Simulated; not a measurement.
# How λ of Au changes with the meshes

Gold (Au, space group Fm3̄m, No. 225); a = 4.159 Å. Computed with PBE. λ is the coupling constant of electrons and phonons, and the mesh of the coupling is the one on which the scattering of electrons was summed.

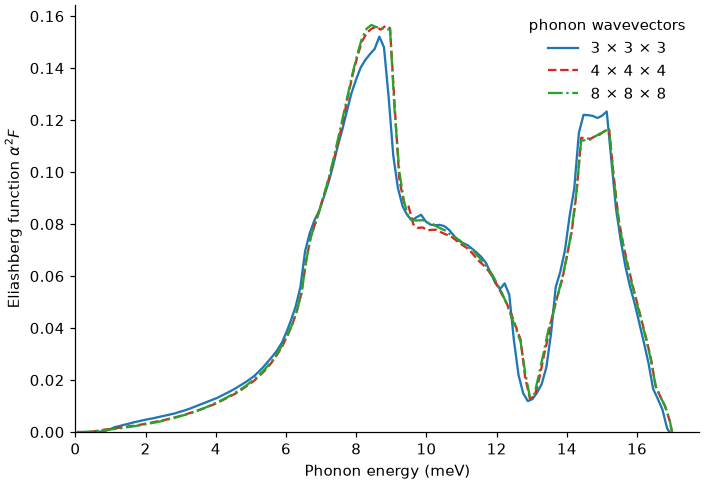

| phonon wavevectors | k-points | mesh of the coupling | λ | resistivity at 300 K (μΩ cm) |
| --- | --- | --- | --- | --- |
| 3 × 3 × 3 | 9 × 9 × 9 | 16 × 16 × 16 | 0.200 | 2.99 |
| 4 × 4 × 4 | 20 × 20 × 20 | 32 × 32 × 32 | 0.198 | 3.00 |
| 8 × 8 × 8 | 24 × 24 × 24 | 40 × 40 × 40 | 0.199 | 2.98 |

From the coarsest to the finest set of meshes λ goes from 0.200 to 0.199; the last step changes it by 0.4 %. The meshes of electrons and phonons grow together, so the change belongs to both. How far the last value still is from that of endlessly fine meshes can't be read off these runs.

Spin–orbit coupling is left out; with Au in the crystal it can change these values noticeably.

Run times and hardware (DFPT phonons and electron-phonon coupling, PBE, Au, 1 atom, cutoff 420 eV), all on 1 × NVIDIA GB200 (shared by up to 2 runs) with 16 threads of Arm Neoverse V2, shared host:

| k-mesh | q-mesh | dense mesh | wall time |
| --- | --- | --- | --- |
| 9×9×9 | 3×3×3 | 16×16×16 | 8.5 s |
| 20×20×20 | 4×4×4 | 32×32×32 | 33 s |
| 24×24×24 | 8×8×8 | 40×40×40 | 2.7 min |
